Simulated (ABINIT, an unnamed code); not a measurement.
# CaS (Oldhamite): G0W0 with ABINIT, start to end, part 2 of 2

Wanted: ground state, empty states, screening and self-energy for CaS (Oldhamite).

ABINIT 10.8.3.22 (patched build); LDA and many-body steps on it, plane waves. Known limits of the many-body steps: not at the basis limit; coarse k mesh.

So far. Step 2 (Ground state): The gap is indirect, with the least direct gap 0.82 eV higher. Step 3 (Bands along the symmetry lines): The gap is 2.141 eV, as in the run before at this level.

The database entry behind the starting cell differs from later determinations by our own check (0.1 to 0.3 % short, probably kX units), so it need not match the best structure at ambient conditions.

### 4. Empty states on the mesh, 4×4×4 mesh, 43 bands

Level of this step: DFT, LDA, plane waves, norm-conserving pseudopotentials (ABINIT).

The sums over transitions need many empty states on a uniform mesh; this step solves for them.

Input file run.abi:

```
acell 3*1.0 Angstrom
rprim 
  -0.000000000000 2.843000000000 2.843000000000
  2.843000000000 -0.000000000000 2.843000000000
  2.843000000000 2.843000000000 -0.000000000000
ntypat 2
znucl 20 16
natom 2
typat 1 2
xred 
  0.000000000000 0.000000000000 0.000000000000
  0.500000000000 0.500000000000 0.500000000000
pp_dirpath "pseudos"
pseudos "Ca.upf, S.upf"
ecut 30
ngkpt 4 4 4
nshiftk 1
shiftk 0 0 0
kptopt 1
chksymbreak 0
iscf -2
irdden 1
istwfk *1
nband 43
nbdbuf 4
tolwfr 1e-09
nstep 60
prtvol 0
indata_prefix "in"
outdata_prefix "out"
tmpdata_prefix "tmp"
```

Launch:

```console
abinit run.abi > log
```

Numbers of over 12 decimals in the logs are rounded to 6 here.

What it wrote:

```text
.Version 10.8.3.22 of ABINIT. v10.8.2 released Aug 2026.

 Symmetries : space group Fm -3 m (#225); Bravais cF (face-center cubic)
[... echo of the input left out ...]
== DATASET  1 ==================================================================
-   mpi_nproc: 1, omp_nthreads: -1 (-1 if OMP is not activated)

--- !DatasetInfo
iteration_state: {dtset: 1, }
dimensions: {natom: 2, nkpt: 8, mband: 43, nsppol: 1, nspinor: 1, nspden: 1, mpw: 2468, }
cutoff_energies: {ecut:  30.0, pawecutdg:  -1.0, }
electrons: {nelect:   1.60000000E+01, charge:   0.00000000E+00, occopt:   1.00000000E+00, tsmear:   1.00000000E-02, }

 Real(R)+Recip(G) space primitive vectors, cartesian coordinates (Bohr,Bohr^-1):
 R(1)=  0.0000000  5.3724914  5.3724914  G(1)= -0.0930667  0.0930667  0.0930667
 R(2)=  5.3724914  0.0000000  5.3724914  G(2)=  0.0930667 -0.0930667  0.0930667
 R(3)=  5.3724914  5.3724914  0.0000000  G(3)=  0.0930667  0.0930667 -0.0930667
 Unit cell volume ucvol=  3.1013957E+02 bohr^3
 Angles (23,13,12)=  6.00000000E+01  6.00000000E+01  6.00000000E+01 degrees

 getcut: wavevector=  0.0000  0.0000  0.0000  ngfft=  40  40  40
         ecut(hartree)=     30.000   => boxcut(ratio)=   2.13522

--- Pseudopotential description ------------------------------------------------
- Ca Generated using ONCVPSP code by D. R. Hamann
- 20.00000  10.00000  180309                  znucl, zion, pspdat
12 -1012 2 -1 1724                            pspcod,pspxc,lmax,lloc,mmax
     nproj     2     2     2
  pspatm : epsatm=   12.51424511
         --- l  ekb(1:nproj) -->
             0   10.026170    0.975458
             1    2.942990    0.445396
             2   -3.490458   -1.115963
 pspatm: atomic psp has been read  and splines computed

- S Generated using ONCVPSP code by D. R. Hamann
- 16.00000   6.00000  180309                  znucl, zion, pspdat
12 -1012 2 -1 1132                            pspcod,pspxc,lmax,lloc,mmax
     nproj     2     2     2
  pspatm : epsatm=    8.64647033
         --- l  ekb(1:nproj) -->
[...]
pspatm: atomic psp has been read  and splines computed

--------------------------------------------------------------------------------

================================================================================
 prteigrs : about to open file out_EIG
 Non-SCF case, kpt    1 (  0.00000  0.00000  0.00000), residuals and eigenvalues=
  4.57E-10  2.03E-10  5.48E-10  7.96E-10  4.53E-10  1.32E-10  4.35E-10  8.25E-10
  4.77E-10  9.58E-11  1.45E-10  3.91E-10  2.35E-10  7.35E-10  6.79E-10  1.47E-10
  3.95E-10  8.39E-10  2.54E-10  4.54E-10  9.41E-11  3.14E-10  6.14E-10  5.83E-10
[...]
-1.2798E+00 -5.8954E-01 -5.8954E-01 -5.8954E-01 -2.6881E-01  1.4713E-01
  1.4713E-01  1.4713E-01  2.9054E-01  2.9281E-01  2.9281E-01  2.9281E-01
  3.1628E-01  3.1628E-01  5.3827E-01  6.2585E-01  6.2585E-01  6.2585E-01
  7.3260E-01  7.3260E-01  7.4893E-01  7.4893E-01  7.4893E-01  1.0222E+00
  1.0754E+00  1.0754E+00  1.0754E+00  1.1105E+00  1.1105E+00  1.1105E+00
  1.1347E+00  1.1347E+00  1.1988E+00  1.1988E+00  1.1988E+00  1.5272E+00
  1.6154E+00  1.6154E+00  1.6154E+00  1.6306E+00  1.6306E+00  1.6424E+00
  1.6424E+00
 prteigrs : prtvol=0 or 1, do not print more k-points.

--- !ResultsGS
iteration_state: {dtset: 1, }
comment   : Summary of ground state results
lattice_vectors:
- [ -0.0000000,   5.3724914,   5.3724914, ]
- [  5.3724914,  -0.0000000,   5.3724914, ]
- [  5.3724914,   5.3724914,  -0.0000000, ]
lattice_lengths: [   7.59785,    7.59785,    7.59785, ]
lattice_angles: [ 60.000,  60.000,  60.000, ] # degrees, (23, 13, 12)
lattice_volume:   3.1013957E+02
convergence: {deltae:  0.000E+00, res2:  0.000E+00, residm:  9.861E-10, diffor:  0.000E+00, }
etotal    :  -4.98985198E+01
entropy   :   0.00000000E+00
fermie    :   1.47128913E-01
cartesian_stress_tensor: null
pressure_GPa: null
xred      :
- [  0.0000E+00,   0.0000E+00,   0.0000E+00, Ca]
- [  5.0000E-01,   5.0000E-01,   5.0000E-01,  S]
cartesian_forces: null
force_length_stats: {min: null, max: null, mean: null, }

 Integrated electronic density in atomic spheres:
 ------------------------------------------------
 Atom  Sphere_radius  Integrated_density
[...]
================================================================================

 ----iterations are completed or convergence reached----

 Mean square residual over all n,k,spin=   48.986E-11; max=  98.609E-11
 reduced coordinates (array xred) for    2 atoms
[...]
0.500000000000      0.500000000000      0.500000000000

 cartesian coordinates (angstrom) at end:
    1      0.000000     0.000000     0.000000
    2      2.843000     2.843000     2.843000
 length scales=  1.889726125908  1.889726125908  1.889726125908 bohr
              =  1.000000000000  1.000000000000  1.000000000000 angstroms
 prteigrs : about to open file out_EIG
 Eigenvalues (hartree) for nkpt=   8  k points:
 kpt#   1, nband= 43, wtk=  0.01563, kpt=  0.0000  0.0000  0.0000 (reduced coord)
[...]
1.07545    1.07545    1.07545    1.11054    1.11054    1.11054    1.13474    1.13474
   1.19877    1.19877    1.19877    1.52722    1.61540    1.61540    1.61540    1.63055
   1.63061    1.64242    1.64242
 prteigrs : prtvol=0 or 1, do not print more k-points.

== END DATASET(S) ==============================================================
================================================================================

 -outvars: echo values of variables after computation  --------
            nband          43
             nkpt           8
          spgroup         225
 [... the other variables as echoed above ...]

 Calculation completed.
```

This step gave:

```
gap                                                           : 2.141 eV
k of the valence top                                          : 0, 0, 0
k of the conduction bottom                                    : 0.5, 0.5, 0
least direct gap                                              : 2.965 eV
k points computed                                             : 8
lowest point of the top converged band, above the valence top : 33.88 eV
```

On this mesh the gap is 2.141 eV.

### 5. Screening, 4×4×4 mesh, 39 bands, screening to 98 eV

The RPA dielectric matrix is built and inverted for each q.

This step: RPA screening on LDA, plane waves, norm-conserving pseudopotentials.

Edit run.abi of step 4 so:

```diff
@@ -20,10 +20,11 @@
 chksymbreak 0
-iscf -2
-irdden 1
 istwfk *1
-nband 43
-nbdbuf 4
-tolwfr 1e-09
-nstep 60
-prtvol 0
+occopt 1
+irdwfk 1
+optdriver 3
+nband 39
+ecuteps 3.6
+inclvkb 2
+awtr 1
+symchi 1
 indata_prefix "in"
```

Launch:

```console
abinit run.abi > log
```

What it wrote:

```text
.Version 10.8.3.22 of ABINIT. v10.8.2 released Aug 2026.

 Symmetries : space group Fm -3 m (#225); Bravais cF (face-center cubic)
[... echo of the input left out ...]
== DATASET  1 ==================================================================
-   mpi_nproc: 1, omp_nthreads: -1 (-1 if OMP is not activated)

--- !DatasetInfo
iteration_state: {dtset: 1, }
dimensions: {natom: 2, nkpt: 8, mband: 39, nsppol: 1, nspinor: 1, nspden: 1, mpw: 2468, }
cutoff_energies: {ecut:  30.0, pawecutdg:  -1.0, }
electrons: {nelect:   1.60000000E+01, charge:   0.00000000E+00, occopt:   1.00000000E+00, tsmear:   1.00000000E-02, }

 SCREENING: Calculation of the susceptibility and dielectric matrices

 Based on a program developped by R.W. Godby, V. Olevano, G. Onida, and L. Reining.
 Incorporated in ABINIT by V. Olevano, G.-M. Rignanese, and M. Torrent.
.Using double precision arithmetic ; gwpc =  8

[... cell and pseudopotentials left out ...]
--------------------------------------------------------------------------------

 ==== K-mesh for the wavefunctions ====
 Number of points in the irreducible wedge :     8
[... list of points left out ...]
 Together with 48 symmetry operations and time-reversal symmetry
 yields    64 points in the full Brillouin Zone.

 ==== Q-mesh for the screening function ====
 Number of points in the irreducible wedge :     8
[... list of points left out ...]
 Together with 48 symmetry operations and time-reversal symmetry
 yields    64 points in the full Brillouin Zone.

 setmesh: FFT mesh size selected  =    25x   25x   25
          total number of points  =        15625

 vcoul_init : cutoff-mode = AUXILIARY_FUNCTION
 q-points for optical limit:   1
     1)      0.000010    0.000020    0.000030

- screening: taking advantage of time-reversal symmetry
- Maximum band index for partially occupied states nbvw = 8
- Remaining bands to be divided among processors   nbcw = 31
- Number of bands treated by each node ~31

 Number of electrons calculated from density =   16.0000; Expected =   16.0000
 average of density, n =  0.051590
 r_s =    1.6664
 omega_plasma =   21.9097 [eV]

 calculating chi0 at frequencies [eV] :
  1    0.000000E+00    0.000000E+00
  2    0.000000E+00    2.190973E+01

--------------------------------------------------------------------------------
  q-point number  1        q = ( 0.000000, 0.000000, 0.000000) [r.l.u.]
--------------------------------------------------------------------------------
[... chi0 elements left out ...]
 For q-point:  0.000010 0.000020 0.000030
  dielectric constant =   5.4130
  dielectric constant without local fields =   6.3208

  Average fulfillment of the sum rule on Im[epsilon] for q-point    1 :     50.94  [%]
[... wings left out ...]
  q-point number  2        q = ( 0.250000, 0.000000, 0.000000) [r.l.u.]
--------------------------------------------------------------------------------
[... chi0 elements left out ...]
  Average fulfillment of the sum rule on Im[epsilon] for q-point    2 :     68.75  [%]

 [... 6 further q-points ...]
```

This step gave:

```yaml
eps_infinity_with_local_fields_on_this_mesh_along_the_program_s_q_direction: 5.413
the_same_without_local_fields: 6.321
plasma_frequency: 21.91 eV
plane_waves_in_the_screening_matrix: 113
```

Local fields lower ε∞ by 14 %. On a Γ-centred mesh this coarse the value itself is usually too large, while a short band sum pulls it down.

### 6. Self-energy, 4×4×4 mesh, 39 bands, screening to 98 eV

The self-energy is evaluated for the states that the input lists, and the levels follow from it, in one-shot runs by the linearised quasiparticle equation.

This step: G0W0 on LDA, plane waves, norm-conserving pseudopotentials.

Edit run.abi of step 5 so:

```diff
@@ -23,8 +23,17 @@
 irdwfk 1
-optdriver 3
+optdriver 4
 nband 39
+gwcalctyp 0
+ecutsigx 30
+symsigma 1
+nkptgw 2
+kptgw 
+  0.0000000000 0.0000000000 0.0000000000
+  0.5000000000 0.5000000000 0.0000000000
+bdgw 
+  6 12
+  7 10
 ecuteps 3.6
-inclvkb 2
-awtr 1
-symchi 1
+irdscr 1
+ppmodel 1
 indata_prefix "in"
```

Launch:

```console
abinit run.abi > log
```

What it wrote:

```text
.Version 10.8.3.22 of ABINIT. v10.8.2 released Aug 2026.

 Symmetries : space group Fm -3 m (#225); Bravais cF (face-center cubic)
[... echo of the input left out ...]
== DATASET  1 ==================================================================
-   mpi_nproc: 1, omp_nthreads: -1 (-1 if OMP is not activated)

--- !DatasetInfo
iteration_state: {dtset: 1, }
dimensions: {natom: 2, nkpt: 8, mband: 39, nsppol: 1, nspinor: 1, nspden: 1, mpw: 2468, }
cutoff_energies: {ecut:  30.0, pawecutdg:  -1.0, }
electrons: {nelect:   1.60000000E+01, charge:   0.00000000E+00, occopt:   1.00000000E+00, tsmear:   1.00000000E-02, }

 SIGMA: Calculation of the GW corrections

 Based on a program developped by R.W. Godby, V. Olevano, G. Onida, and L. Reining.
 Incorporated in ABINIT by V. Olevano, G.-M. Rignanese, and M. Torrent.
.Using double precision arithmetic ; gwpc =  8

[... cell and pseudopotentials left out ...]
--------------------------------------------------------------------------------

 ==== K-mesh for the wavefunctions ====
 Number of points in the irreducible wedge :     8
[... list of points left out ...]
 Together with 48 symmetry operations and time-reversal symmetry
 yields    64 points in the full Brillouin Zone.

 ==== Q-mesh for screening function ====
 Number of points in the irreducible wedge :     8
[... list of points left out ...]
 Together with 48 symmetry operations and time-reversal symmetry
 yields    64 points in the full Brillouin Zone.

 vcoul_init : cutoff-mode = AUXILIARY_FUNCTION
 q-points for optical limit:   1
     1)      0.000010    0.000020    0.000030
 setmesh: FFT mesh size selected  =    40x   40x   40
          total number of points  =        64000

 Number of electrons calculated from density =   16.0000; Expected =   16.0000
 average of density, n =  0.051590
 r_s =    1.6664
 omega_plasma =   21.9097 [eV]

 === KS Band Gaps ===
  >>>> For spin  1
   Minimum direct gap =   2.9650 [eV], located at k-point      :   0.5000  0.5000  0.0000
   Fundamental gap    =   2.1409 [eV], Top of valence bands at :   0.0000  0.0000  0.0000
                                       Bottom of conduction at :   0.5000  0.5000  0.0000
 SIGMA fundamental parameters:
 PLASMON POLE MODEL  1
 number of plane-waves for SigmaX                 2421
 number of plane-waves for SigmaC and W            113
 number of plane-waves for wavefunctions          2421
 number of bands                                    39
 number of independent spin polarizations            1
 number of spinorial components                      1
 number of k-points in IBZ                           8
 number of q-points in IBZ                           8
 number of symmetry operations                      48
 number of k-points in BZ                           64
 number of q-points in BZ                           64
 number of frequencies for dSigma/dE                 9
 frequency step for dSigma/dE [eV]                0.25
 number of omega for Sigma on real axis              0
 max omega for Sigma on real axis  [eV]           0.00
 zcut for avoiding poles [eV]                     0.10

 EPSILON^-1 parameters (SCR file):
 dimension of the eps^-1 matrix on file            113
 dimension of the eps^-1 matrix used               113
 number of plane-waves for wavefunctions          2421
 number of bands                                    39
 number of q-points in IBZ                           8
 number of frequencies                               2
 number of real frequencies                          1
 number of imag frequencies                          1

 matrix elements of self-energy operator (all in [eV])

 Perturbative Calculation

--- !SelfEnergy_ee
iteration_state: {dtset: 1, }
kpoint     : [   0.000,    0.000,    0.000, ]
spin       : 1
KS_gap     :    3.902
QP_gap     :    5.449
Delta_QP_KS:    1.547
data: !SigmaeeData |
     Band     E0 <VxcDFT>   SigX SigC(E0)      Z dSigC/dE  Sig(E)    E-E0       E
        6   4.004 -13.024 -16.098   2.291   0.785  -0.273 -13.639  -0.615   3.388
        7   4.004 -13.024 -16.098   2.291   0.785  -0.273 -13.639  -0.615   3.388
        8   4.004 -13.024 -16.098   2.291   0.785  -0.273 -13.639  -0.615   3.388
        9   7.906  -9.868  -5.092  -3.636   0.817  -0.224  -8.937   0.932   8.838
       10   7.968 -12.379  -6.169  -3.876   0.811  -0.233 -10.486   1.893   9.861
       11   7.968 -12.379  -6.169  -3.876   0.811  -0.233 -10.486   1.893   9.861
       12   7.968 -12.379  -6.169  -3.876   0.811  -0.233 -10.486   1.893   9.861

--- !SelfEnergy_ee
iteration_state: {dtset: 1, }
kpoint     : [   0.500,    0.500,    0.000, ]
spin       : 1
KS_gap     :    2.965
QP_gap     :    5.050
Delta_QP_KS:    2.085
data: !SigmaeeData |
     Band     E0 <VxcDFT>   SigX SigC(E0)      Z dSigC/dE  Sig(E)    E-E0       E
        7   3.180 -12.597 -15.985   2.488   0.783  -0.277 -13.302  -0.704   2.475
        8   3.180 -12.597 -15.985   2.488   0.783  -0.277 -13.302  -0.704   2.475
        9   6.144 -10.499  -5.428  -3.386   0.820  -0.220  -9.118   1.381   7.525
       10   9.468 -15.088  -8.111  -3.950   0.805  -0.242 -12.651   2.437  11.905

== END DATASET(S) ==============================================================
================================================================================

 -outvars: echo values of variables after computation  --------
           etotal      0.0000000000E+00
            nband          39
             nkpt           8
          spgroup         225
 [... the other variables as echoed above ...]

 Calculation completed.
```

This step gave:

```yaml
g0w0_gap_on_the_points_computed: 4.137 eV
starting_gap_on_the_mesh: 2.141 eV
k_of_the_valence_top: 0, 0, 0
k_of_the_conduction_bottom: 0.5, 0.5, 0
z_at_the_valence_top: 0.785
z_at_the_conduction_bottom: 0.82
least_direct_g0w0_gap_on_the_computed_points: 5.050 eV
```

The gap on the mesh goes from 2.14 eV to 4.14 eV, a correction of +2.00 eV.

Limits: finite bands, cutoff and mesh; coarse k mesh. v1 is the top filled band, c1 the lowest empty one. The levels before and after the correction (eV, zero at the valence-band top of each column):

|  | conduction bottom | valence top |
| --- | --- | --- |
| Kohn-Sham | 2.14 | 0.00 |
| G0W0 | 4.14 | 0.00 |

|  | level | energy (eV) |
| --- | --- | --- |
| Kohn-Sham | Γ v3-v1 | 0.000 |
| Kohn-Sham | Γ c1 | 3.902 |
| Kohn-Sham | Γ c2-c4 | 3.964 |
| Kohn-Sham | (0.5 0.5 0) v2-v1 | -0.824 |
| Kohn-Sham | (0.5 0.5 0) c1 | 2.141 |
| Kohn-Sham | (0.5 0.5 0) c2 | 5.464 |
| G0W0 | Γ v3-v1 | 0.000 |
| G0W0 | Γ c1 | 5.450 |
| G0W0 | Γ c2-c4 | 6.473 |
| G0W0 | (0.5 0.5 0) v2-v1 | -0.913 |
| G0W0 | (0.5 0.5 0) c1 | 4.137 |
| G0W0 | (0.5 0.5 0) c2 | 8.517 |

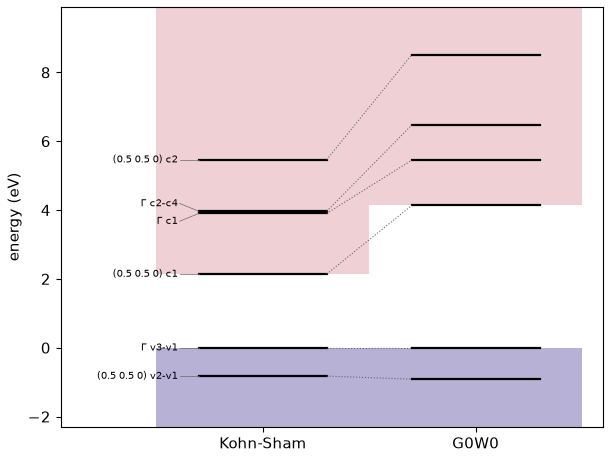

Levels before and after the correction. Shaded: valence and conduction bands.

### 8. Outcome

```json
{
  "LDA gap": "2.14 eV, indirect",
  "G0W0 gap on the mesh": "4.14 eV",
  "GW settings": "4×4×4 mesh, 39 bands, screening to 98 eV, Godby-Needs plasmon pole",
  "known limits": "not at the basis limit; coarse k mesh"
}
```

What this shows: G0W0 moves the gap on the mesh from 2.14 eV to 4.14 eV (+2.00 eV), with Z of 0.79 and 0.82 at the edges. Local fields lower the RPA ε∞ on this mesh from 6.32 to 5.41; a Γ-centred mesh this coarse tends to raise both, most where the direct gap is narrow, while a short band sum lowers them. Only 2 of the mesh's irreducible points were corrected, so a valley elsewhere could overtake. The dearest step here is «bands along the symmetry lines». Bands and cutoff are finite, so the gap is not at the basis limit. The miss can reach some tenths of an eV and take either sign; the mesh is an error of its own. In the G0W0 run levels were corrected at 2 k points alone, so a gap called «on the mesh» is the least over those, and an edge elsewhere would be missed. The 4×4×4 mesh is coarse for this cell, which bears on the long-range parts of exchange and screening.

[Paths, hosts, dates, memory and timing lines, banners, echoed tables and standing remarks are left out of the program output.]

[Logs are printed without paths, hosts, clocks, repeated set-up lines and the standing remarks that a program may print on its own settings, such as how far it seeks lower states.]

[Runs of the session that timed out or met a known fault of the program may be left out.]

[Hosts, paths, dates, database ids (printed as entryN), source tags and the programs' standing remarks are cut or masked in the printed files.]

[G0W0 gaps are taken among the corrected bands and points alone; a level outside them can change the order at an edge.]

[Where the unnamed code stands beside ABINIT at settings called matched, ABINIT's density can come from a denser mesh and the files from another edition; pairs whose starting gaps differed by over 0.03 eV were left out, so agreement reads better than it is.]
